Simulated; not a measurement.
# Single-point calculation, with input and output: LiHf₃₂N₁₆ (part 1 of 2)

LiHf₃₂N₁₆ (defect cell, 49 atoms in the cell), computed with DFT PBE, scalar-relativistic, plane waves, PAW, spin-polarised.

The structure derives from a Materials Project entry.

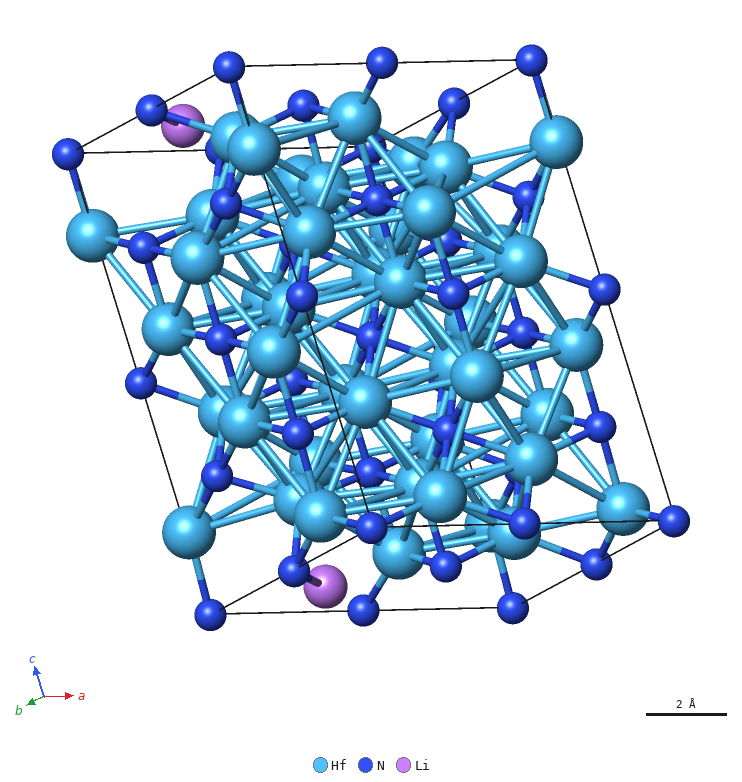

**Figure 1.** The structure (ball-and-stick view of the cell of the calculation, seen at an oblique angle). An atom can appear more than once, as a periodic image.

The input:
```yaml
crystal:
  lattice:
    - [5.313124, 5.313124, -3.242098]
    - [-5.313124, 5.313124, 3.242098]
    - [5.313124, -5.313124, 9.726295]
  atoms:
    - { symbol: Hf, position: [0.2956789361, 0.0704839964, 0.076103795], spin: 0.2 }
    - { symbol: Hf, position: [0.2960459821, 0.3153571812, 0.3267240841] }
    - { symbol: Hf, position: [0.8021155547, 0.5582980741, 0.0806388241] }
    - { symbol: Hf, position: [0.294335821, 0.5656379042, 0.5777297223] }
    - { symbol: Hf, position: [0.2933646727, 0.817736967, 0.8256812217], spin: 0.2 }
    - { symbol: Hf, position: [0.8015923009, 0.8134397507, 0.3312815915] }
    - { symbol: Hf, position: [0.7968055942, 0.0666528575, 0.5778511879] }
    - { symbol: Hf, position: [0.7971792264, 0.312359714, 0.828132969] }
    - { symbol: Hf, position: [0.2084452043, 0.6805800352, 0.1843396559], spin: 0.2 }
    - { symbol: Hf, position: [0.2066452262, 0.9356169517, 0.4229786333] }
    - { symbol: Hf, position: [0.2055290203, 0.1865477684, 0.6727831726] }
    - { symbol: Hf, position: [0.705158928, 0.1897093142, 0.1723430669] }
    - { symbol: Hf, position: [0.7039059307, 0.4338097441, 0.4221310505] }
    - { symbol: Hf, position: [0.207104373, 0.4194282901, 0.9204537852], spin: 0.2 }
    - { symbol: Hf, position: [0.6984929941, 0.6886738353, 0.6682890825] }
    - { symbol: Hf, position: [0.6995302646, 0.9442313144, 0.9181878046] }
    - { symbol: Hf, position: [0.0145980631, 0.2829372143, 0.0778771174] }
    - { symbol: Hf, position: [0.0131755766, 0.5297539879, 0.3290059351] }
    - { symbol: Hf, position: [0.5466683595, 0.7892252381, 0.0851637266], spin: 0.2 }
    - { symbol: Hf, position: [0.0115567841, 0.7813936817, 0.5771686905] }
    - { symbol: Hf, position: [0.0113945062, 0.0303043292, 0.8265391658] }
    - { symbol: Hf, position: [0.5124963719, 0.0294081675, 0.3260669969] }
    - { symbol: Hf, position: [0.5147913537, 0.2833663272, 0.5780672473] }
    - { symbol: Hf, position: [0.514825094, 0.5349286772, 0.8288378211] }
    - { symbol: Hf, position: [-0.0129194434, 0.9670448381, 0.1711718387] }
    - { symbol: Hf, position: [-0.0130993327, 0.2177030787, 0.4219547342] }
    - { symbol: Hf, position: [0.4900085799, 0.4704435218, 0.1727314917] }
    - { symbol: Hf, position: [-0.0129776727, 0.4708263004, 0.6733310671] }
    - { symbol: Hf, position: [-0.0542244854, 0.7149430842, 0.9107825328], spin: 0.2 }
    - { symbol: Hf, position: [0.4907326372, 0.7202624633, 0.4242375009] }
    - { symbol: Hf, position: [0.4857734241, 0.9707192713, 0.6713464823] }
    - { symbol: Hf, position: [0.4897443043, 0.2194143337, 0.9218673531] }
    - { symbol: "N", position: [-0.0055517845, 0.0007999774, -0.0017515683] }
    - { symbol: "N", position: [0.000190869, 0.2472258512, 0.2492674732] }
    - { symbol: "N", position: [0.5083291898, 0.5011289834, 0.0017477195] }
    - { symbol: "N", position: [-0.0012863482, 0.4987151567, 0.5012639321] }
    - { symbol: "N", position: [-0.0067850654, 0.7495760374, 0.7478641435] }
    - { symbol: "N", position: [0.5087477215, 0.7509057056, 0.2523891358] }
    - { symbol: "N", position: [0.5019527948, 0.0026304524, 0.4994966104] }
    - { symbol: "N", position: [0.5015243852, 0.2538028502, 0.7501585954] }
    - { symbol: "N", position: [0.0088146278, 0.5071208077, -2.58698e-05] }
    - { symbol: "N", position: [0.0018773541, 0.7490362217, 0.252062903] }
    - { symbol: "N", position: [0.0022374278, 0.0015839726, 0.5011778253] }
    - { symbol: "N", position: [0.5022804654, 0.0024355723, 0.0008550784] }
    - { symbol: "N", position: [0.5001046156, 0.2503919646, 0.2493811359] }
    - { symbol: "N", position: [-0.0003374682, 0.2496002995, 0.7492698456] }
    - { symbol: "N", position: [0.4975765149, 0.4987039947, 0.4987610826] }
    - { symbol: "N", position: [0.4960689354, 0.7526377234, 0.7484835952] }
    - { symbol: Li, position: [0.2312129145, 0.7255263297, 1.0043681211], spin: 0.2 }
magnetization:
  spin_polarized: true
basis:
  ecutwfc: 420
  fft_grid_basis: typed
kpoints:
  mp_grid: { grid: [2, 2, 2] }
hamiltonian:
  xc: pbe
  pseudopotentials: { kind: paw }
scf:
  occupations: { method: gaussian, width: 0.05 }
output:
  forces: true
  stress: false
  eigenvalues: true
  bader: true
  write_density: true
  volumetric_format: npy
  populations: true
```

Run as:
```bash
dft run input.yaml --threads 8 --pin off --max-ram 16384MiB --backend cpu --events-out ev --progress --plain --runs-dir out
```

What the program printed:
```
Engine: dft, x86_64-unknown-linux-gnu
Pseudopotentials: kind: paw
Pseudopotential: Hf, paw, valence charge 26, recommended cutoff 420 eV (normal), Hf.paw
Pseudopotential: N, paw, valence charge 5, recommended cutoff 420 eV (normal), N.paw
Pseudopotential: Li, paw, valence charge 3, recommended cutoff 420 eV (normal), Li.paw
Functional definition: PBE
  parameter kappa = 0.804
  parameter beta = 0.06672455060314922
  exchange = pbe_x(kappa = kappa, mu = beta*pi^2/3)
  correlation = pbe_c(beta = beta)
Crystal: 49 atoms, lattice volume = 732.177 Å³
Basis set: ecut = 420 eV, 14327 PW (Γ), exchange–correlation on 120×120×180 points (8 copies of the dense FFT grid, shifted against one another)
Bands: 550, of which v1, the nominal top of the filled ones, is band 458 counted from 1 (457 counted from 0)
Symmetry: 1 space group operations
Space group: P1 (ITA 1), of the structure as read, at distance tolerance 9.0e-5 Å
Magnetic group: BNS 1.1 (UNI 1), of the structure as read, at distance tolerance 9.0e-5 Å
k-points: 8
Non-local potential: Hf, projectors of the file, l = 0: 3, l = 1: 2, l = 2: 2, l = 3: 3
Non-local potential: N, projectors of the file, l = 0: 2, l = 1: 2, l = 2: 1
Non-local potential: Li, projectors of the file, l = 0: 3, l = 1: 2, l = 2: 1
PAW form: soft (Blöchl's): semilocal exchange-correlation on the pseudo side does not see the compensation charge
PAW one-centre angular grid: Hf, 590 points (default); XC on 64 Gauss nodes
PAW one-centre angular grid: N, 110 points (default); XC on 64 Gauss nodes
PAW one-centre angular grid: Li, 110 points (default); XC on 64 Gauss nodes
Initial density: superposition of atomic densities (chi_scale 0.1, normalization cell, long waves kept (reshape's long-wave potential 0.05 eV rms))
Starting moments: Σ|m| = 1.4 μB on 7 of 49 sites
Initial wavefunctions: pseudopotential atomic-orbital guess
Functional: x = pbe(κ = 0.804, μ = 0.2195149727645171), c = pbe(β = 0.06672455060314922)
iter 1 solved again at ethr=1.62e-3 eV; its pass at ethr=3.10e-3 eV (dr2=1.48e1 eV) is discarded
SCF iter   1: F=—  HF=-509487.660681 eV  |F-HF|=—  |Δ(HF+E_count)|=         —  Δρ=2.15e-2 (↑2.15e-2 ↓2.15e-2)  dr2=1.49e1  dr2_m=2.49e-2  M=0.204 μB ∫|m|=0.308 μB  β_m=0.30  ethr=1.62e-3  ⟨swp⟩=2.0  Hψ=35733  notcnv=0
Mixer restart at iter 1: flushing history
preconditioner: auto → Kerker (q_TF=auto, 2.832 Å⁻¹)  [metal: Δε(μ)=0.009 eV  Ē_g=17.484 eV  σ=0.050 eV  W_gap=0.10  n_scr=288 (ndim 8)  ℏωp=40.0 eV  f_vac=0.000  D(μ)=19.93/eV (n_scr^D=132)]
spin=Collinear: Kerker preconditioning applied to the charge; magnetization (m = ρ↑ − ρ↓) channel mixes plain (no charge-response kernel on spin).
SCF iter   2: F=—  HF=-509487.077597 eV  |F-HF|=—  |Δ(HF+E_count)|=   5.83e-1  Δρ=1.57e-2 (↑1.56e-2 ↓1.57e-2)  dr2=9.40e0  dr2_m=1.29e-2  M=0.173 μB ∫|m|=0.268 μB  β_m=0.65  ethr=1.62e-3  ⟨swp⟩=2.0  Hψ=9298  notcnv=0
SCF iter   3: F=—  HF=-509486.365477 eV  |F-HF|=—  |Δ(HF+E_count)|=   7.12e-1  Δρ=3.27e-3 (↑3.17e-3 ↓3.27e-3)  dr2=1.07e0  dr2_m=1.63e-4  M=0.023 μB ∫|m|=0.079 μB  β_m=0.61  ethr=1.03e-3  ⟨swp⟩=3.1  Hψ=14784  notcnv=0  defer=9
SCF iter   4: F=—  HF=-509486.142616 eV  |F-HF|=—  |Δ(HF+E_count)|=   2.23e-1  Δρ=2.13e-3 (↑2.13e-3 ↓2.13e-3)  dr2=1.98e-1  dr2_m=1.32e-4  M=0.005 μB ∫|m|=0.038 μB  β_m=0.67  ethr=1.17e-4  ⟨swp⟩=2.0  Hψ=17070  notcnv=0  defer=1360
SCF iter   5: F=—  HF=-509486.149819 eV  |F-HF|=—  |Δ(HF+E_count)|=   7.20e-3  Δρ=1.03e-3 (↑1.03e-3 ↓1.03e-3)  dr2=3.45e-2  dr2_m=2.04e-5  M=0.001 μB ∫|m|=0.019 μB  β_m=0.69  ethr=2.16e-5  ⟨swp⟩=2.0  Hψ=13799  notcnv=0  defer=1360
SCF iter   6: F=—  HF=-509486.144429 eV  |F-HF|=—  |Δ(HF+E_count)|=   5.39e-3  Δρ=4.34e-4 (↑4.34e-4 ↓4.21e-4)  dr2=1.85e-2  dr2_m=1.94e-6  M=0.001 μB ∫|m|=0.009 μB  β_m=0.85  ethr=3.77e-6  ⟨swp⟩=2.0  Hψ=15611  notcnv=0  defer=1360
SCF iter   7: F=—  HF=-509486.141132 eV  |F-HF|=—  |Δ(HF+E_count)|=   3.30e-3  Δρ=1.42e-4 (↑1.41e-4 ↓1.42e-4)  dr2=1.41e-3  dr2_m=3.89e-7  M=0.000 μB ∫|m|=0.004 μB  β_m=0.91  ethr=2.02e-6  ⟨swp⟩=2.0  Hψ=16124  notcnv=0  defer=1360
SCF iter   8: F=—  HF=-509486.140976 eV  |F-HF|=—  |Δ(HF+E_count)|=   1.57e-4  Δρ=7.46e-5 (↑7.39e-5 ↓7.46e-5)  dr2=3.67e-4  dr2_m=2.81e-8  M=-0.000 μB ∫|m|=0.001 μB  β_m=0.82  ethr=1.54e-7  ⟨swp⟩=2.0  Hψ=16060  notcnv=0  defer=1360
SCF iter   9: F=—  HF=-509486.140868 eV  |F-HF|=—  |Δ(HF+E_count)|=   1.08e-4  Δρ=3.79e-5 (↑3.78e-5 ↓3.79e-5)  dr2=9.77e-5  dr2_m=1.16e-8  M=-0.000 μB ∫|m|=0.001 μB  β_m=0.76  ethr=4.01e-8  ⟨swp⟩=2.0  Hψ=15812  notcnv=0  defer=1360
SCF iter  10: F=—  HF=-509486.140752 eV  |F-HF|=—  |Δ(HF+E_count)|=   1.16e-4  Δρ=1.58e-5 (↑1.58e-5 ↓1.57e-5)  dr2=9.05e-6  dr2_m=2.84e-9  M=-0.000 μB ∫|m|=0.000 μB  β_m=0.84  ethr=1.07e-8  ⟨swp⟩=2.0  Hψ=15880  notcnv=0  defer=1360
SCF iter  11: F=—  HF=-509486.140753 eV  |F-HF|=—  |Δ(HF+E_count)|=   5.80e-7  Δρ=8.13e-6 (↑8.10e-6 ↓8.13e-6)  dr2=3.25e-6  dr2_m=3.46e-10  M=-0.000 μB ∫|m|=0.000 μB  β_m=0.92  ethr=9.90e-10  ⟨swp⟩=2.0  Hψ=16060  notcnv=0  defer=1360
SCF iter  12: F=—  HF=-509486.140753 eV  |F-HF|=—  |Δ(HF+E_count)|=   2.33e-8  Δρ=2.88e-6 (↑2.88e-6 ↓2.87e-6)  dr2=3.89e-7  dr2_m=4.29e-11  M=-0.000 μB ∫|m|=0.000 μB  β_m=0.88  ethr=3.56e-10  ⟨swp⟩=2.0  Hψ=14307  notcnv=0  defer=1360
SCF iter  13: F=-509486.140752 eV  HF=-509486.140753 eV  |F-HF|=1.19e-7  |Δ(HF+E_count)|=   6.20e-8  Δρ=1.39e-6 (↑1.39e-6 ↓1.39e-6)  dr2=8.58e-8  dr2_m=1.50e-11  M=-0.000 μB ∫|m|=0.000 μB  ethr=1.09e-11  ⟨swp⟩=9.1  Hψ=47613  notcnv=0
SCF 1 converged in 13 iterations: F = -509486.140752 eV  dr2 = 8.58e-8
  greatest PAW one-centre occupation: 1.000 electrons in one spin orbital (limit 2), on the Li atom at site 48 (counted from 0), in its partial waves of l = 0
```

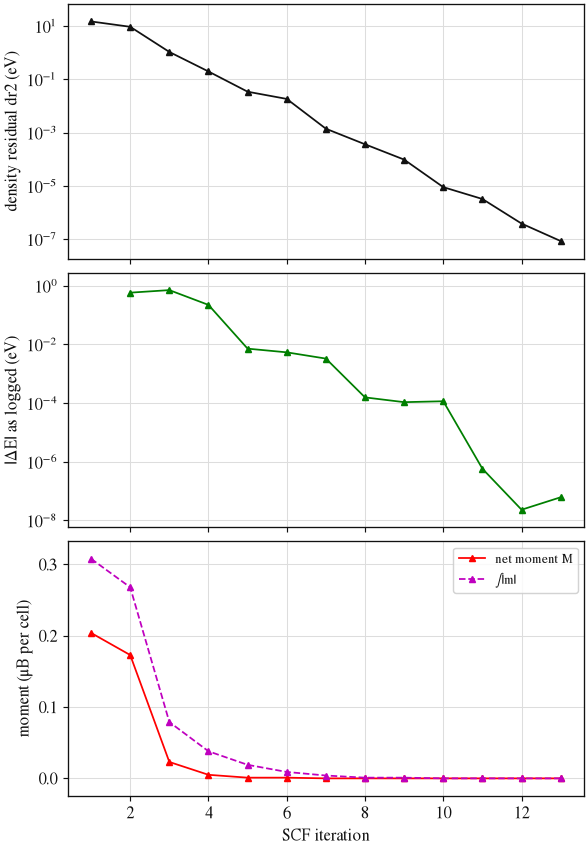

**Figure 2.** Convergence of the self-consistent field: density residual dr2, size of the energy change and magnetic moment against the SCF iteration. The residual falls at every step. The net moment goes from 0.2 to 0.0 μB per cell, and ∫|m| falls to zero.

```
WARN: the starting moments were not kept: the SCF closed with an absolute magnetisation of 4.1e-5 μB, where they sum to 1.4 μB in size (7 sites). That is at most 0.1 of that sum. Measured as dr2_m measures the in/out step, that magnetisation stands 1.3e-11 eV from none, at or under the dr2_threshold of 1.0e-7 eV: it is no larger than a step whose dr2_m would equal this threshold. The system may hold no moment; this SCF shows only that its start led to no more than that. To try another start: raise the starting moments (crystal.atoms[].spin, magnetization.per_species, magnetization.initial_magnetization, or on a non-collinear deck that types none of these the spinor_matrix: blocks that start its atoms; where the total moment is fixed, keep their sum and leave initial_magnetization as it is; typed ones take the place of any that the run laid by itself, positive ones on a crystal's lanthanoids without a Hubbard term where scf.initial_density.shell_occupations: [] is typed) or, if the notice of its spin-set hold's release reads "site moments contracting" or "site moments show no strong build", lengthen the hold (scf.mixing.spin_hold: { on: { confirm: 4 } }). Each may lead to a state that holds a moment. A second SCF, from the converged charge density, with the starting moments and any scf.initial_density.shell_occupations laid on it anew, would have followed, and was not run: the deck does not ask for one (magnetization.retry_lost_moments is false, the default). To let it run, set magnetization.retry_lost_moments: true and run the deck again, where that key's refused combinations let it; where memory then withholds it, that run's warning says so.
some or all of what a close reads of its open shells is tried by no SCF: some or all of their fillings by name were not asked, since the model of its bands would take too long in so large a cell. Whether a lower state lies along it is not known (a run that goes on reads the state that it goes on from)
SCF converged after 13 iterations
Magnetization: -0.0000 μB (457.5000 up, 457.5000 down)
Absolute magnetization: 0.0000 μB (∫|ρ↑−ρ↓|, with the PAW one-centre terms)
Spin contamination: 0.0000 ħ² per cell (⟨S²⟩ above its minimum at these occupations)
Per-site moments (μB) at R_I (Å): [(3.3626088529666784e-7, 0.9168880333515683), (7.995901882222677e-8, 0.9136963786029753), (-9.783404732525576e-9, 0.9130707220209333), (1.3199263516525108e-7, 0.9144519047523603), (1.5616791667409175e-7, 0.9177128885081697), (1.2970701743543835e-7, 0.9091209563948807), (1.5393724184836494e-7, 0.9130646585406453), (2.2229613850107506e-7, 0.9183604281594347), (-9.430233911882654e-9, 0.9049390733058331), (-2.4831801159598067e-7, 0.9157755334021069), (-2.4055249459505245e-8, 0.9163056191470486), (7.706558013281062e-8, 0.9164665002443666), (-2.149396898368622e-7, 0.914869166150899), (-5.298561892959302e-8, 0.9047396573904947), (-1.3925303758861223e-7, 0.9136390591048438), (-7.435491346222613e-8, 0.9126136343739831), (5.2671181927878e-9, 0.9200934432873372), (-6.226326219610638e-8, 0.9188120566709437), (-6.127795221681067e-7, 0.9293724313443813), (1.9942006431744488e-8, 0.9175379763187375), (-5.611142917431184e-7, 0.9164967004275097), (2.3799243713769773e-7, 0.9168175023718255), (-2.6720575519580583e-7, 0.9148283373017682), (2.574435719584559e-7, 0.9180550287302697), (-3.4366176094776446e-7, 0.9184474479161596), (4.2813872126637046e-7, 0.9166784445887007), (-2.55389696792721e-7, 0.9160375168833489), (-6.287957961948698e-7, 0.9124465929905046), (8.09100715130496e-7, 0.9200398913481314), (3.157944200766765e-7, 0.9179683989388371), (-2.400962079181136e-7, 0.9155897241042004), (4.754594292255251e-7, 0.9182189017061075), (2.1388759472918456e-8, 0.9169911042319334), (-3.548414795028127e-8, 0.9164665002443666), (-1.0607774296960859e-7, 0.9130707220209333), (1.5102882239622942e-8, 0.9124465929905046), (1.2773884206323396e-7, 0.9153400147304741), (-1.348925995408817e-8, 0.9091209563948807), (1.0924182618908807e-8, 0.9149870054157874), (6.780703212043921e-8, 0.9162117048115093), (-1.196011931711555e-7, 0.9304315995090645), (-1.1619965193762623e-7, 0.9049390733058331), (-1.886331860313684e-8, 0.9121810145505638), (2.989029216051628e-8, 0.9126136343739831), (-6.234717551551023e-8, 0.9168880333515683), (8.159757373252005e-8, 0.9047396573904947), (3.322347481955222e-8, 0.9136390591048438), (3.992033572511462e-8, 0.9144519047523603), (-2.467606548054879e-7, 0.9213874136328079)]
Free energy (F): -509486.140752 eV
Harris-Foulkes:  -509486.140753 eV  (|F-HF|=1.19e-7)
Internal energy: -509486.123952 eV  (E = F + TS)
E sigma→0 (E₀):  -509486.132352 eV
Entropy (-TS):   -0.016800 eV (-0.343 meV/atom)
Fermi energy:    21.133629 eV
--- Per-component energies (eV) ---
  E_band       = 3227.714756
  E_kinetic    = 15740.179948
  E_local      = -159378.832603  (includes V_loc(G=0)·N_el)
  E_nonlocal   = -39114.152673
  E_hartree    = 75289.460409
  E_xc         = -10605.136586
  E_vxc        = -9800.136751  (∫ρ·V_xc dr)
  E_paw        = -223747.174848  (= ΣΔE_a)
  E_vpaw       = 45201.724307  (= ΣTr[D̂ρ^β])
  E_aug_tail   = 0.001531  (compensation charges beyond the density's cutoff)
  E_ewald      = -167670.469131
  E_smearing   = -0.016800  (= −TS)
  E_closure    = -0.000000  (closes the sum)
  Σ components = -509486.140752   (vs F -509486.140752, Δ=0.00e0)
--- Forces (eV/Å), atoms counted from 1 ---
  atom   1  Hf    -0.00474331     0.00637568    -0.00845770
  atom   2  Hf     0.00081114    -0.00221213    -0.00923085
  atom   3  Hf     0.00379766    -0.00703728    -0.00451848
  atom   4  Hf    -0.00121816     0.00037207    -0.01750070
  atom   5  Hf     0.00299636     0.00528882    -0.00666235
  atom   6  Hf     0.01405565     0.01150977    -0.01388096
  atom   7  Hf     0.00930459     0.00745262    -0.00456321
  atom   8  Hf    -0.00132154    -0.00772121    -0.00138792
  atom   9  Hf    -0.00581737    -0.00972228     0.02200875
  atom  10  Hf    -0.00736764     0.00007643     0.00996835
  atom  11  Hf     0.00539204     0.00101190     0.00505186
  atom  12  Hf    -0.00341355     0.00641815     0.01092340
  atom  13  Hf    -0.00589842    -0.00234164     0.00664828
  atom  14  Hf     0.00648685     0.00303188     0.00311738
  atom  15  Hf    -0.01163846    -0.00739735    -0.00087568
  atom  16  Hf    -0.00231408     0.00209102     0.01562099
  atom  17  Hf    -0.00299562    -0.01451552     0.00731085
  atom  18  Hf     0.00168087    -0.00223078     0.01438473
  atom  19  Hf     0.01233699    -0.00196966     0.02162002
  atom  20  Hf    -0.00099481    -0.00421867     0.01273593
  atom  21  Hf    -0.00677254    -0.00040940     0.01964200
  atom  22  Hf     0.00171583     0.01172402     0.02229330
  atom  23  Hf    -0.00267726    -0.00451188     0.01216196
  atom  24  Hf     0.00722050    -0.00212794     0.01403405
  atom  25  Hf    -0.00242088    -0.00063363    -0.02354350
  atom  26  Hf    -0.00107183    -0.00090178    -0.02161270
  atom  27  Hf     0.00545023    -0.00053356    -0.02493500
  atom  28  Hf     0.00102841    -0.00107407    -0.01887079
  atom  29  Hf    -0.01115140     0.00371655    -0.01829044
  atom  30  Hf     0.00770092     0.00205429    -0.01263274
  atom  31  Hf     0.00007653     0.00355800    -0.01213333
  atom  32  Hf     0.00657440    -0.00228449    -0.01199363
  atom  33  N      0.00712818    -0.01681988     0.01085672
  atom  34  N     -0.00257191     0.00060213     0.01788409
  atom  35  N      0.00773879    -0.00623676    -0.00859195
  atom  36  N     -0.00049042     0.00192312     0.00464083
  atom  37  N     -0.00293366    -0.01366211     0.01341804
  atom  38  N     -0.00397292    -0.01085642     0.01383177
  atom  39  N      0.00165919    -0.00042647    -0.00358017
  atom  40  N     -0.00632856    -0.00360315    -0.00629465
  atom  41  N     -0.01882001     0.02185491    -0.01073194
  atom  42  N     -0.00725467    -0.00522773    -0.00663330
  atom  43  N     -0.00307844     0.00034915     0.00557356
  atom  44  N      0.00467966     0.01023121    -0.00997922
  atom  45  N      0.00966554     0.00754733     0.00118954
```

Cost: the run behind this (49 atoms in its input) took 3 min of wall time on 8 threads of Intel Xeon Platinum 8488C (Sapphire Rapids), with a peak memory of 10 GiB. The host was shared, and the program was a development build.
